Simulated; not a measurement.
# Relaxation around an N vacancy in Be₃N₂

An N vacancy in Be₃N₂, a crystal with space group P6₃/mmc: charge state +2, in a supercell of 119 atoms whose total spin moment was set to 1 μB. The atoms were relaxed with PBEsol.

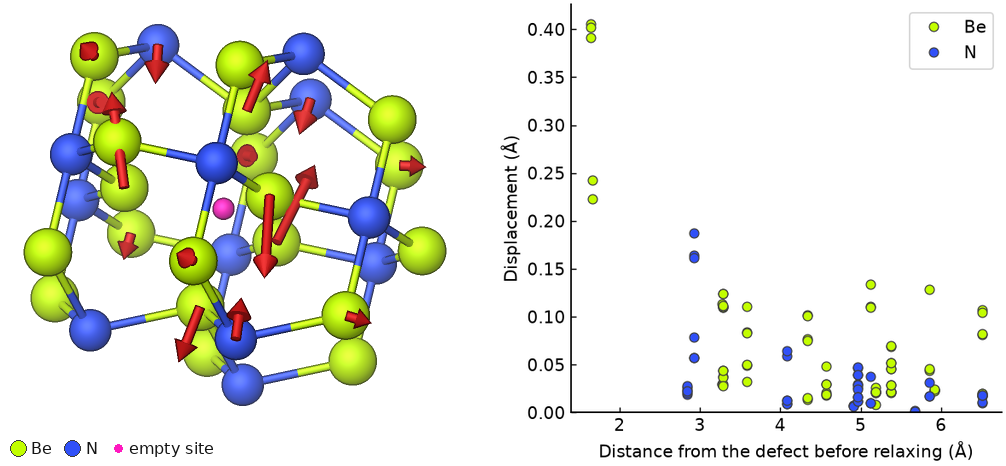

Left: the surroundings of the defect before relaxing, with arrows 4 times as long as the displacements. Right: how far each atom moves.

The nearest neighbours of the empty site are five Be. Their distance from it grows from 1.65 to 1.84 Å on average. Most of their motion is sideways. The largest displacement is 0.41 Å; beyond 4.9 Å, half the shortest distance between a defect and its periodic image, no atom moves by more than 0.14 Å.

The run (relaxation of atoms, PBEsol, spin-polarised, Be72N47, 119 atoms, charge +2, k-mesh 1×1×1, cutoff 420 eV) took 3.9 min on 4 threads of Arm Neoverse V2, shared host.
